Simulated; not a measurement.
## GaP: single-point calculation

- system: GaP (P6₃mc, 4 atoms in the cell)
- method: DFT r2SCAN, scalar-relativistic, plane waves, PAW, no spin polarisation

The structure was made by swapping elements on the sites of another compound; it need not be a known phase. It belongs to a series of runs on one base structure; here: band edges sought over the zone. Figures and captions count atoms from 1; the log counts them from 0 in places.

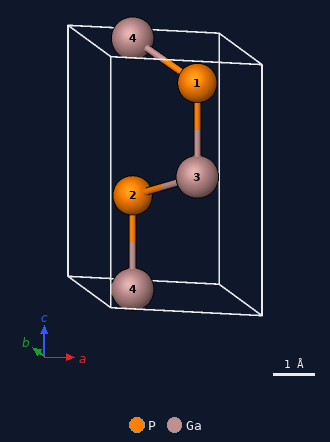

*The structure as given in the input (ball-and-stick view of the cell of the calculation, seen slightly off an axis; atoms are numbered from 1 in the order of the input).*

Near neighbours in the crystal (not all of them lie inside the picture): P has 4 Ga at 2.36 to 2.37 Å; Ga has 4 P at 2.36 to 2.37 Å.

## Input
```yaml
crystal:
  lattice:
    - [3.8424137575, 0.0, 0.0]
    - [-1.9212068788, 3.3276279259, 0.0]
    - [0.0, 0.0, 6.3355431854]
  atoms:
    - { symbol: P, position: [0.6666666667, 0.3333333333, 0.8744214272] }
    - { symbol: P, position: [0.3333333333, 0.6666666667, 0.3744214272] }
    - { symbol: Ga, position: [0.6666666667, 0.3333333333, 0.5005775728] }
    - { symbol: Ga, position: [0.3333333333, 0.6666666667, 0.0005775728] }
basis:
  ecutwfc: 500
kpoints:
  mp_grid: { grid: [12, 12, 4] }
  band_path: { path: [VBM, CBM], npoints: 2 }
hamiltonian:
  xc: r2scan
scf:
  occupations: { method: gaussian, width: 0.02 }
output:
  forces: true
  stress: true
  eigenvalues: true
checkpoint:
  read: start.run
  write: ck
  compress: false
  write_wavefunctions: false
  write_every: 100000
```

Command:
```bash
dft run input.yaml --threads 1 --pin off --max-ram 2560MiB --backend cpu --events-out ev --progress --plain --runs-dir out
```

## What the program printed
```
Engine: dft, x86_64-unknown-linux-gnu
Pseudopotentials: kind: paw
Pseudopotential: P, paw, valence charge 5, recommended cutoff 500 eV (meta_gga), P.paw
Pseudopotential: Ga, paw, valence charge 13, recommended cutoff 500 eV (meta_gga), Ga.paw
Functional definition: r2SCAN
  parameter k0 = 0.174
  parameter k1 = 0.065
  parameter a1 = 4.9479
  exchange = r2scan_x(k0 = k0, k1 = k1, a1 = a1)
  correlation = r2scan_c
Crystal: 4 atoms, lattice volume = 81.007 Å³
Basis set: ecut = 500 eV, 2033 PW (Γ), exchange–correlation on 120×120×192 points (64 copies of the dense FFT grid, shifted against one another)
Bands: 22, of which v1, the nominal top of the filled ones, is band 18 counted from 1 (17 counted from 0)
Symmetry: 12 space group operations
Space group: P63mc (ITA 186), of the structure as read, at distance tolerance 4.3e-5 Å
k-points: 57 of 576 (time reversal used)
Non-local potential: P, projectors of the file, l = 0: 2, l = 1: 2, l = 2: 2
Non-local potential: Ga, projectors of the file, l = 0: 2, l = 1: 2, l = 2: 3, l = 3: 1
PAW form: soft (Blöchl's): semilocal exchange-correlation on the pseudo side does not see the compensation charge
PAW frozen core: P, regenerated for the run's functional (the file was generated under x = pbe(κ = 0.804, μ = 0.2195149727645171), c = pbe(β = 0.06672455060314922))
PAW frozen core: Ga, regenerated for the run's functional (the file was generated under x = pbe(κ = 0.804, μ = 0.2195149727645171), c = pbe(β = 0.06672455060314922))
PAW one-centre angular grid: P, 302 points (default); XC on 160 Gauss nodes
PAW one-centre angular grid: Ga, 590 points (default); XC on 160 Gauss nodes
Initial density: read from a saved state, or passed on in memory by an earlier SCF of this step, an earlier step, the calling program or the single point that the run made first
Stability of the state it starts from, as read at its close in the unpolarized treatment: not read negative (Ritz values of 1 − χ₀K, real part plus size of imaginary part, from 1.1 to 1.3, by its mixing steps under the symmetry group of the SCF that read it)
Initial wavefunctions: pseudopotential atomic-orbital guess
Functional: x = r2scan, c = r2scan; τ floored in thin density (d = 2e-4 eV/Å³)
iter 1 solved again at ethr=6.46e-7 eV; its pass at ethr=3.10e-3 eV (dr2=2.33e-4 eV) is discarded
SCF iter   1: F=—  HF=-9100.930014 eV  |F-HF|=—  |Δ(HF+E_count)|=         —  Δρ=1.89e-6  dr2=1.73e-9  dr2_τ=6.66e-11  ethr=6.46e-7  ⟨swp⟩=3.2  Hψ=9669  notcnv=0
eigensolver tolerance schedule: the retry pair's looser diagonalisation over-reported the residual by 134496.10 of it (diagonalisation noise at an unbounded share of the residual, at the tolerance the schedule requests for it); recorded, not acted on — ethr = c·dr2/N_el stays at c = 1.0e-1
preconditioner: auto → Resta (q_TF=auto, 2.383 Å⁻¹)  ε∞=3.9  [insulator: Δε(μ)=1.737 eV  Ē_g=14.582 eV  σ=0.020 eV  W_gap=1.00  n_scr=22 (ndim 8)  ℏωp=24.8 eV  f_vac=0.021  D(μ)=0.00/eV (n_scr^D=0)  ε∞_Penn≈3.9]
SCF iter   2: F=—  HF=-9100.930016 eV  |F-HF|=—  |Δ(HF+E_count)|=   2.10e-6  Δρ=2.06e-6  dr2=1.69e-9  dr2_τ=8.96e-11  ethr=4.80e-12  ⟨swp⟩=8.0  Hψ=6442  notcnv=0
SCF iter   3: F=-9100.930016 eV  HF=-9100.930016 eV  |F-HF|=9.02e-10  |Δ(HF+E_count)|=   1.35e-9  Δρ=1.13e-6  dr2=4.70e-10  dr2_τ=1.88e-11  ethr=4.70e-12  ⟨swp⟩=2.0  Hψ=3731  notcnv=0
SCF 1 converged in 3 iterations: F = -9100.930016 eV  dr2 = 4.70e-10
  greatest PAW one-centre occupation: 0.993 electrons in one spin orbital (limit 2), on the Ga atom at site 3 (counted from 0), in its partial waves of l = 2
NSCF: frozen V_eff on 28 k-points
NSCF: frozen V_eff on 28 k-points
NSCF: frozen V_eff on 28 k-points
NSCF: frozen V_eff on 23 k-points
NSCF: frozen V_eff on 9 k-points
NSCF: frozen V_eff on 22 k-points
NSCF: frozen V_eff on 17 k-points
NSCF: frozen V_eff on 7 k-points
NSCF: frozen V_eff on 17 k-points
NSCF: frozen V_eff on 5 k-points
NSCF: frozen V_eff on 3 k-points
SCF converged after 3 iterations
Free energy (F): -9100.930016 eV
Harris-Foulkes:  -9100.930016 eV  (|F-HF|=9.02e-10)
Internal energy: -9100.930016 eV  (E = F + TS)
E sigma→0 (E₀):  -9100.930016 eV
Fermi energy:    7.865858 eV
--- Per-component energies (eV) ---
  E_band       = -135.546429
  E_kinetic    = 370.973533
  E_local      = -4411.161350  (includes V_loc(G=0)·N_el)
  E_nonlocal   = 920.978934
  E_hartree    = 2043.746932
  E_xc         = -241.949690
  E_vxc        = -249.614557  (∫ρ·V_xc dr)
  E_paw        = -5159.764580  (= ΣΔE_a)
  E_vpaw       = -866.234174  (= ΣTr[D̂ρ^β])
  E_aug_tail   = -0.000086  (compensation charges beyond the density's cutoff)
  E_vtau       = 12.019173  (kinetic-family band-sum trace: ∫τ·v_τ [+ j·A + Jᵃ·Aᵃ] dr)
  E_ewald      = -2622.265885
  E_core_change = -1.487824  (= ΣΔE_core)
  E_smearing   = -0.000000  (= −TS)
  E_closure    = 0.000000  (closes the sum)
  Σ components = -9100.930016   (vs F -9100.930016, Δ=0.00e0)
--- Forces (eV/Å), atoms counted from 1 ---
  atom   1  P      0.00000000     0.00000000    -0.00067742
  atom   2  P      0.00000000    -0.00000000    -0.00067742
  atom   3  Ga     0.00000000     0.00000000     0.00067560
  atom   4  Ga    -0.00000000    -0.00000000     0.00067560
  max |Σ_I F_I| component: 3.64e-6 eV/Å
--- Stress (GPa, compression-positive) ---
       -0.009315       0.000000      -0.000000
       -0.000000      -0.009315      -0.000000
       -0.000000      -0.000000       0.027161
  P = ⅓ Tr σ = 0.0028 GPa (0.028 kbar)
--- Band table (eV; the first three rows and the last of 57) ---
  k-point 0: bands = ["-8.1933", "-8.0991", "-8.0942", "-8.0942", "-8.0781", "-8.0781", "-7.9972", "-7.9972", "-7.9764", "-7.9764", "-6.1397", "-3.9957", "0.0275", "5.6971", "5.6971", "6.8040", "6.9974", "6.9974", "8.7342", "9.3672", "10.9185", "10.9185"]
  k-point 1: bands = ["-8.1808", "-8.1147", "-8.0923", "-8.0923", "-8.0809", "-8.0809", "-7.9937", "-7.9937", "-7.9790", "-7.9790", "-5.9287", "-4.5014", "0.9203", "5.1890", "5.8509", "5.8509", "6.7566", "6.7566", "8.9413", "10.1677", "11.1400", "11.1400"]
  k-point 2: bands = ["-8.1492", "-8.1492", "-8.0871", "-8.0871", "-8.0871", "-8.0871", "-7.9860", "-7.9860", "-7.9860", "-7.9860", "-5.3317", "-5.3317", "2.8763", "2.8763", "6.2629", "6.2629", "6.2629", "6.2629", "9.5316", "9.5316", "11.7208", "11.7208"]
  k-point 56: bands = ["-8.2061", "-8.2061", "-8.0557", "-8.0557", "-8.0521", "-8.0521", "-7.9908", "-7.9908", "-7.9893", "-7.9893", "-3.2281", "-3.2281", "0.1037", "0.1037", "2.8915", "2.8915", "5.1662", "5.1662", "9.8117", "9.8117", "12.1256", "12.1256"]
```

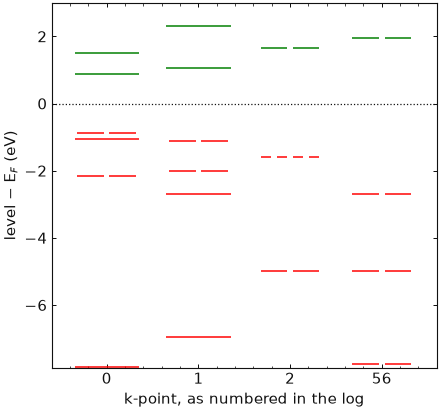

*Kohn–Sham levels near the Fermi level (dotted) at the few k-points that the log prints; levels within 0.02 eV of each other stand side by side.*

Among these points the highest filled and lowest empty levels are 1.74 eV apart, which is the gap on the mesh.

## Key numbers

- outcome: converged
- space group (tolerance 0.01 Å): P6₃mc (186)
- electrons treated: 36
- free energy: −9100.9300 eV
- Fermi energy: 7.866 eV
- gap on the k-point mesh: 1.74 eV
- gap on the band path: 1.74 eV
- pressure: 0.00 GPa
- largest force (length of the vector): 0.001 eV/Å
- hardware: 1 thread of Intel Xeon @ 2.50GHz (Skylake/Cascade Lake), 189 GiB of memory available, shared host
- wall time: 89 s
- peak memory: 0.54 GiB
